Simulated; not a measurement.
# Al2Ru: convergence and cost

The task, for Al2Ru: sweep the smearing width on a coarse mesh, then sweep the level of the exchange-correlation grid.

Computed with an electronic-structure code (DFT r2SCAN, scalar-relativistic, plane waves, PAW, unless a step's input says otherwise).

1 further run of the same task is left out (set aside as unsound or not needed). Runs told in other sessions of the task aren't counted.

## Step 1: The structure to begin with

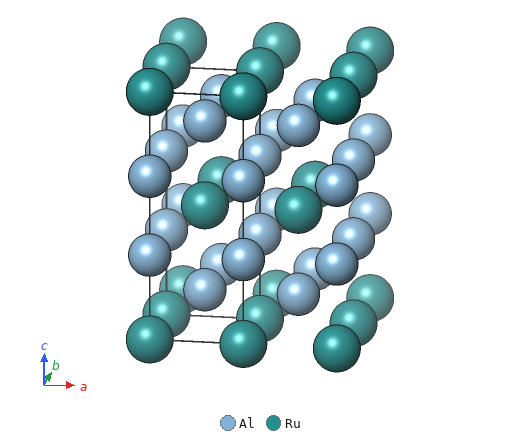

The starting structure, seen slightly off an axis (aluminium light blue, ruthenium teal). 2×2×1 cells are drawn. Atoms on the faces are drawn again on the opposite ones. The cell drawn here is the conventional one.

Structure file:

```xyz
3
Lattice="-1.5604 1.5604 4.2218 1.5604 -1.5604 4.2218 1.5604 1.5604 -4.2218" Properties=species:S:1:pos:R:3 pbc="T T T"
Al    0.0000    0.0000    5.5660
Al    0.0000    0.0000    2.8776
Ru    0.0000    0.0000    0.0000
```

The structure comes from the Materials Project (structure only); it is used as listed.

## Step 2: The base input

Input file input.yaml:

```yaml
crystal:
  lattice:
    - [-1.56042162, 1.56042162, 4.22180559]
    - [1.56042162, -1.56042162, 4.22180559]
    - [1.56042162, 1.56042162, -4.22180559]
  atoms:
    - { symbol: Al, position: [0.65920219, 0.65920219, 0.0] }
    - { symbol: Al, position: [0.34079781, 0.34079781, 0.0] }
    - { symbol: Ru, position: [0.0, 0.0, 0.0] }
basis:
  ecutwfc: 500
kpoints:
  mp_grid: { grid: [18, 18, 18] }
hamiltonian:
  xc: r2scan
scf:
  occupations: { method: gaussian, width: 0.1 }
output:
  forces: true
  stress: true
  eigenvalues: true
  populations: true
```

It was run beforehand and gave: -2324.5912 eV/atom at zero smearing, pressure 0.12 GPa, largest force 0.018 eV/Å, no gap on the mesh, in 6 SCF cycles and 14 s.

## Step 3: Smearing width on a coarse mesh: Gaussian 0.01 eV

input.yaml: that of step 2 with these lines changed.

```diff
@@ -12,3 +12,3 @@
 kpoints:
-  mp_grid: { grid: [18, 18, 18] }
+  mp_grid: { grid: [9, 9, 9] }
 hamiltonian:
@@ -16,3 +16,3 @@
 scf:
-  occupations: { method: gaussian, width: 0.1 }
+  occupations: { method: gaussian, width: 0.01 }
 output:
@@ -21,2 +21 @@
   eigenvalues: true
-  populations: true
```

Launch:

```
dft run input.yaml --threads 1 --pin off --max-ram 2560MiB --backend cpu --events-out ev --progress --plain --runs-dir out
```

Output, shortened:

```text
Warning: RAYON_NUM_THREADS=1 ignored (pool sized by the plan → 1); use --threads N
[...]
Pseudopotentials: kind: paw
Pseudopotential: Al, paw, valence charge 3, recommended cutoff 500 eV (meta_gga), Al.paw
Pseudopotential: Ru, paw, valence charge 16, recommended cutoff 500 eV (meta_gga), Ru.paw
Functional definition: r2SCAN
[...]
Crystal: 3 atoms, lattice volume = 41.119 Å³
Basis set: ecut = 500 eV, 1047 PW (Γ), FFT grids on a1+a3, a2+a3, a3, exchange–correlation on 96×96×144 points (64 copies of the dense FFT grid, shifted against one another)
Bands: 15, of which v1, the nominal top of the filled ones, is band 11 counted from 1 (10 counted from 0)
Symmetry: 16 space group operations
Space group: I4/mmm (ITA 139), of the structure as read, at distance tolerance 3.5e-5 Å
k-points: 75 of 729
[...]
SCF iter   1: F=—  HF=-6973.752050 eV  |F-HF|=—  |Δ(HF+E_count)|=         —  Δρ=8.68e-3  dr2=1.71e-2  dr2_τ=3.64e-2  ethr=1.77e-3  ⟨swp⟩=6.0  Hψ=6529  notcnv=0
[...]
SCF iter   7: F=-6973.774160 eV  HF=-6973.774160 eV  |F-HF|=4.65e-9  |Δ(HF+E_count)|=   2.46e-7  Δρ=6.89e-6  dr2=8.96e-9  dr2_τ=1.59e-9  ethr=4.55e-10  ⟨swp⟩=5.0  Hψ=4857  notcnv=0
[...]
SCF converged after 7 iterations
Free energy (F): -6973.774160 eV
[...]
E sigma→0 (E₀):  -6973.774123 eV
Entropy (-TS):   -0.000076 eV (-0.025 meV/atom)
Fermi energy:    14.181211 eV
[...]
--- Forces (eV/Å), atoms counted from 1 ---
  atom   1  Al     0.00000000    -0.00000000    -0.03157840
  atom   2  Al     0.00000000    -0.00000000     0.03157840
  atom   3  Ru     0.00000000     0.00000000     0.00000000
[...]
--- Stress (GPa, compression-positive) ---
        0.233124       0.000000       0.000000
        0.000000       0.233124       0.000000
        0.000000       0.000000      -0.105333
  P = ⅓ Tr σ = 0.1203 GPa (1.203 kbar)
--- Band table (eV; the first three rows and the last of 75) ---
  k-point 0: bands = ["-60.7242", "-29.9600", "-29.9600", "-29.8917", "2.5250", "8.3363", "10.1630", "11.9110", "11.9110", "12.0109", "12.9527", "16.6272", "18.8320", "20.5553", "20.5553"]
[...]
```

Wall time 2.2 s (1 thread of AMD EPYC 9R45 (Zen 5), shared host); peak memory 0.49 GiB.

This run gives -2324.5914 eV/atom at zero smearing, pressure 0.12 GPa, largest force 0.032 eV/Å and no gap on the mesh.

## Step 4: Smearing width on a coarse mesh set to Gaussian 0.05 eV

input.yaml: that of step 3 with these lines changed.

```diff
@@ -16,3 +16,3 @@
 scf:
-  occupations: { method: gaussian, width: 0.01 }
+  occupations: { method: gaussian, width: 0.05 }
 output:
```

Launch:

```
dft run input.yaml --threads 1 --pin off --max-ram 2560MiB --backend cpu --events-out ev --progress --plain --runs-dir out
```

Output, shortened:

```text
Warning: RAYON_NUM_THREADS=1 ignored (pool sized by the plan → 1); use --threads N
[...]
[... 4 set-up lines as earlier in the session ...]
[...]
Crystal: 3 atoms, lattice volume = 41.119 Å³
Basis set: ecut = 500 eV, 1047 PW (Γ), FFT grids on a1+a3, a2+a3, a3, exchange–correlation on 96×96×144 points (64 copies of the dense FFT grid, shifted against one another)
Bands: 15, of which v1, the nominal top of the filled ones, is band 11 counted from 1 (10 counted from 0)
[... 2 set-up lines as earlier in the session ...]
k-points: 75 of 729
[...]
SCF iter   1: F=—  HF=-6973.752294 eV  |F-HF|=—  |Δ(HF+E_count)|=         —  Δρ=8.43e-3  dr2=1.61e-2  dr2_τ=3.62e-2  ethr=1.77e-3  ⟨swp⟩=5.5  Hψ=6306  notcnv=0
[...]
SCF iter   6: F=-6973.774490 eV  HF=-6973.774490 eV  |F-HF|=4.88e-8  |Δ(HF+E_count)|=   3.18e-6  Δρ=2.39e-5  dr2=8.35e-8  dr2_τ=1.33e-8  ethr=4.55e-10  ⟨swp⟩=3.2  Hψ=5148  notcnv=0
[...]
SCF converged after 6 iterations
Free energy (F): -6973.774490 eV
[...]
E sigma→0 (E₀):  -6973.774279 eV
Entropy (-TS):   -0.000422 eV (-0.141 meV/atom)
Fermi energy:    14.168857 eV
[...]
--- Forces (eV/Å), atoms counted from 1 ---
  atom   1  Al    -0.00000000     0.00000000    -0.02872833
  atom   2  Al    -0.00000000    -0.00000000     0.02872833
  atom   3  Ru     0.00000000     0.00000000    -0.00000000
[...]
--- Stress (GPa, compression-positive) ---
        0.219523       0.000000      -0.000000
        0.000000       0.219523      -0.000000
       -0.000000      -0.000000      -0.075423
  P = ⅓ Tr σ = 0.1212 GPa (1.212 kbar)
--- Band table (eV; the first three rows and the last of 75) ---
  k-point 0: bands = ["-60.7261", "-29.9621", "-29.9621", "-29.8926", "2.5252", "8.3359", "10.1615", "11.9103", "11.9103", "12.0110", "12.9507", "16.6269", "18.8325", "20.5548", "20.5548"]
[...]
```

It took 2.1 s on 1 thread of AMD EPYC 9R45 (Zen 5), shared host; peak memory 0.48 GiB.

Read-out: -2324.5914 eV/atom at zero smearing, pressure 0.12 GPa, largest force 0.029 eV/Å and no gap on the mesh.

## Step 5: Smearing width on a coarse mesh set to Gaussian 0.1 eV

input.yaml: that of step 4 with these lines changed.

```diff
@@ -16,3 +16,3 @@
 scf:
-  occupations: { method: gaussian, width: 0.05 }
+  occupations: { method: gaussian, width: 0.1 }
 output:
```

Launch:

```
dft run input.yaml --threads 1 --pin off --max-ram 2560MiB --backend cpu --events-out ev --progress --plain --runs-dir out
```

Output, shortened:

```text
Warning: RAYON_NUM_THREADS=1 ignored (pool sized by the plan → 1); use --threads N
[...]
[... 4 set-up lines as earlier in the session ...]
[...]
Crystal: 3 atoms, lattice volume = 41.119 Å³
Basis set: ecut = 500 eV, 1047 PW (Γ), FFT grids on a1+a3, a2+a3, a3, exchange–correlation on 96×96×144 points (64 copies of the dense FFT grid, shifted against one another)
Bands: 15, of which v1, the nominal top of the filled ones, is band 11 counted from 1 (10 counted from 0)
[... 2 set-up lines as earlier in the session ...]
k-points: 75 of 729
[...]
SCF iter   1: F=—  HF=-6973.752735 eV  |F-HF|=—  |Δ(HF+E_count)|=         —  Δρ=8.38e-3  dr2=1.58e-2  dr2_τ=3.61e-2  ethr=1.77e-3  ⟨swp⟩=5.2  Hψ=6168  notcnv=0
[...]
SCF iter   6: F=-6973.774939 eV  HF=-6973.774939 eV  |F-HF|=4.86e-8  |Δ(HF+E_count)|=   2.93e-6  Δρ=2.16e-5  dr2=6.79e-8  dr2_τ=1.07e-8  ethr=4.55e-10  ⟨swp⟩=3.6  Hψ=5785  notcnv=0
[...]
SCF converged after 6 iterations
Free energy (F): -6973.774939 eV
[...]
E sigma→0 (E₀):  -6973.774453 eV
Entropy (-TS):   -0.000971 eV (-0.324 meV/atom)
Fermi energy:    14.148024 eV
[...]
--- Forces (eV/Å), atoms counted from 1 ---
  atom   1  Al     0.00000000     0.00000000    -0.02865454
  atom   2  Al     0.00000000    -0.00000000     0.02865454
  atom   3  Ru     0.00000000     0.00000000    -0.00000000
[...]
--- Stress (GPa, compression-positive) ---
        0.219746       0.000000       0.000000
        0.000000       0.219746      -0.000000
        0.000000       0.000000      -0.071670
  P = ⅓ Tr σ = 0.1226 GPa (1.226 kbar)
--- Band table (eV; the first three rows and the last of 75) ---
  k-point 0: bands = ["-60.7262", "-29.9623", "-29.9623", "-29.8925", "2.5252", "8.3358", "10.1613", "11.9103", "11.9103", "12.0110", "12.9504", "16.6269", "18.8326", "20.5547", "20.5547"]
[...]
```

It took 2.1 s on 1 thread of AMD EPYC 9R45 (Zen 5), shared host; peak memory 0.48 GiB.

This run gives -2324.5915 eV/atom at zero smearing, pressure 0.12 GPa, largest force 0.029 eV/Å and no gap on the mesh.

## Step 6: Smearing width on a coarse mesh: Gaussian 0.2 eV

input.yaml: that of step 5 with these lines changed.

```diff
@@ -16,3 +16,3 @@
 scf:
-  occupations: { method: gaussian, width: 0.1 }
+  occupations: { method: gaussian, width: 0.2 }
 output:
```

Launch:

```
dft run input.yaml --threads 1 --pin off --max-ram 2560MiB --backend cpu --events-out ev --progress --plain --runs-dir out
```

Output, shortened:

```text
Warning: RAYON_NUM_THREADS=1 ignored (pool sized by the plan → 1); use --threads N
[...]
[... 4 set-up lines as earlier in the session ...]
[...]
Crystal: 3 atoms, lattice volume = 41.119 Å³
Basis set: ecut = 500 eV, 1047 PW (Γ), FFT grids on a1+a3, a2+a3, a3, exchange–correlation on 96×96×144 points (64 copies of the dense FFT grid, shifted against one another)
Bands: 15, of which v1, the nominal top of the filled ones, is band 11 counted from 1 (10 counted from 0)
[... 2 set-up lines as earlier in the session ...]
k-points: 75 of 729
[...]
SCF iter   1: F=—  HF=-6973.753923 eV  |F-HF|=—  |Δ(HF+E_count)|=         —  Δρ=8.33e-3  dr2=1.56e-2  dr2_τ=3.60e-2  ethr=1.77e-3  ⟨swp⟩=5.1  Hψ=5898  notcnv=0
[...]
SCF iter   6: F=-6973.776092 eV  HF=-6973.776092 eV  |F-HF|=4.35e-8  |Δ(HF+E_count)|=   2.82e-6  Δρ=2.01e-5  dr2=5.91e-8  dr2_τ=9.95e-9  ethr=4.55e-10  ⟨swp⟩=3.7  Hψ=5872  notcnv=0
[...]
SCF converged after 6 iterations
Free energy (F): -6973.776092 eV
[...]
E sigma→0 (E₀):  -6973.774692 eV
Entropy (-TS):   -0.002801 eV (-0.934 meV/atom)
Fermi energy:    14.074133 eV
[...]
--- Forces (eV/Å), atoms counted from 1 ---
  atom   1  Al    -0.00000000     0.00000000    -0.03077758
  atom   2  Al     0.00000000    -0.00000000     0.03077758
  atom   3  Ru     0.00000000     0.00000000    -0.00000000
[...]
--- Stress (GPa, compression-positive) ---
        0.233503      -0.000000      -0.000000
       -0.000000       0.233503       0.000000
        0.000000       0.000000      -0.078418
  P = ⅓ Tr σ = 0.1295 GPa (1.295 kbar)
--- Band table (eV; the first three rows and the last of 75) ---
  k-point 0: bands = ["-60.7250", "-29.9612", "-29.9612", "-29.8913", "2.5251", "8.3362", "10.1620", "11.9110", "11.9110", "12.0110", "12.9513", "16.6273", "18.8322", "20.5550", "20.5550"]
[...]
```

It took 2.1 s on 1 thread of AMD EPYC 9R45 (Zen 5), shared host; peak memory 0.48 GiB.

This run gives -2324.5916 eV/atom at zero smearing, pressure 0.13 GPa, largest force 0.031 eV/Å and no gap on the mesh.

## Step 7: Smearing width on a coarse mesh: Gaussian 0.4 eV

input.yaml: that of step 6 with these lines changed.

```diff
@@ -16,3 +16,3 @@
 scf:
-  occupations: { method: gaussian, width: 0.2 }
+  occupations: { method: gaussian, width: 0.4 }
 output:
```

Launch:

```
dft run input.yaml --threads 1 --pin off --max-ram 2560MiB --backend cpu --events-out ev --progress --plain --runs-dir out
```

Output, shortened:

```text
Warning: RAYON_NUM_THREADS=1 ignored (pool sized by the plan → 1); use --threads N
[...]
[... 4 set-up lines as earlier in the session ...]
[...]
Crystal: 3 atoms, lattice volume = 41.119 Å³
Basis set: ecut = 500 eV, 1047 PW (Γ), FFT grids on a1+a3, a2+a3, a3, exchange–correlation on 96×96×144 points (64 copies of the dense FFT grid, shifted against one another)
Bands: 15, of which v1, the nominal top of the filled ones, is band 11 counted from 1 (10 counted from 0)
[... 2 set-up lines as earlier in the session ...]
k-points: 75 of 729
[...]
SCF iter   1: F=—  HF=-6973.761438 eV  |F-HF|=—  |Δ(HF+E_count)|=         —  Δρ=7.44e-3  dr2=1.27e-2  dr2_τ=3.51e-2  ethr=1.77e-3  ⟨swp⟩=5.0  Hψ=5796  notcnv=0
[...]
SCF iter   8: F=-6973.783861 eV  HF=-6973.783861 eV  |F-HF|=3.75e-10  |Δ(HF+E_count)|=   7.08e-9  Δρ=1.89e-6  dr2=1.23e-9  dr2_τ=1.81e-10  ethr=9.15e-11  ⟨swp⟩=2.0  Hψ=3822  notcnv=0
[...]
SCF converged after 8 iterations
Free energy (F): -6973.783861 eV
[...]
E sigma→0 (E₀):  -6973.769071 eV
Entropy (-TS):   -0.029580 eV (-9.860 meV/atom)
Fermi energy:    14.003247 eV
[...]
--- Forces (eV/Å), atoms counted from 1 ---
  atom   1  Al    -0.00000000     0.00000000    -0.05590883
  atom   2  Al     0.00000000    -0.00000000     0.05590883
  atom   3  Ru     0.00000000     0.00000000    -0.00000000
[...]
--- Stress (GPa, compression-positive) ---
        0.396983       0.000000       0.000000
        0.000000       0.396983       0.000000
        0.000000       0.000000      -0.208973
  P = ⅓ Tr σ = 0.1950 GPa (1.950 kbar)
--- Band table (eV; the first three rows and the last of 75) ---
  k-point 0: bands = ["-60.7003", "-29.9348", "-29.9348", "-29.8751", "2.5227", "8.3421", "10.1797", "11.9228", "11.9228", "12.0105", "12.9753", "16.6334", "18.8259", "20.5610", "20.5610"]
[...]
```

Run time: 2.4 s. Hardware: 1 thread of AMD EPYC 9R45 (Zen 5), shared host; peak memory 0.48 GiB.

This run gives -2324.5897 eV/atom at zero smearing, pressure 0.19 GPa, largest force 0.056 eV/Å and no gap on the mesh.

(Continued in part 2 of 2.)
